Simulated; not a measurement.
# Density of states and valence spectrum of Cu₂SnHgSe₄

Cu₂SnHgSe₄, tetragonal, space group I4̄2m (No. 121), a = 5.829 Å and c = 11.418 Å. An LDA calculation by the program (a plane-wave cutoff of 420 eV and 6 × 6 × 6 k-points); the density of states was taken on 10 × 10 × 10 k-points. Each shell's density of states is weighted with its atomic cross section and its angular factor (unpolarised light, analyser at 60°) and broadened (Gaussian of 0.35 eV, Lorentzian of 0.1 eV growing by 0.03 eV per eV of depth).

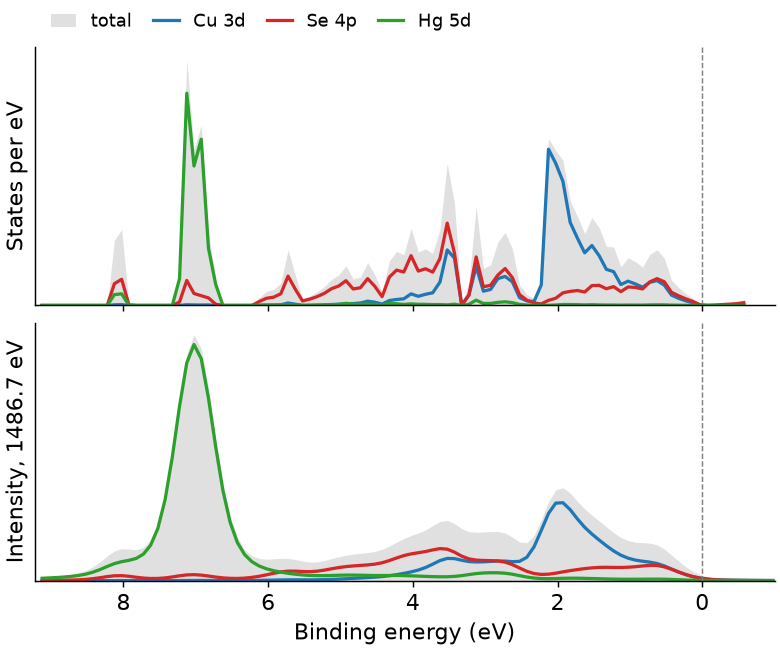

Of the filled states in the plot 18 % are Hg 5d, but they give 47 % of the intensity that these states yield at 1486.7 eV, since their cross section per electron is the larger one. In the plot the spectrum peaks at 1.9 eV (Cu 3d, 84 %), 3.5 eV (Se 4p, 53 %) and 7.0 eV (Hg 5d, 96 %). Another strong line lies outside the plot: Sn 4d at 22.1 eV. Measured levels of such inner shells lie deeper. Spin–orbit coupling, left out here, splits the Sn 4d line. Deeper filled states (mostly Se 4s, near 13.8 eV) aren't shown.

Kohn–Sham levels stand in for ionisation energies here, which is an approximation. LDA puts filled localised shells such as Hg 5d too close to the Fermi level. By the usual oxidation states every shell is full or empty here, so LDA may have closed a gap that the real material has. Spin–orbit coupling is left out; it splits the Hg 5d level in two, over 1 eV apart.

Measured cost: 58 s on 4 threads of Intel Xeon Platinum 8488C (Sapphire Rapids), shared host (SCF, states at listed k-points, bands and DOS, LDA, Cu2SnHgSe4, 8 atoms, k-mesh 6×6×6, cutoff 420 eV, dense mesh 10×10×10).
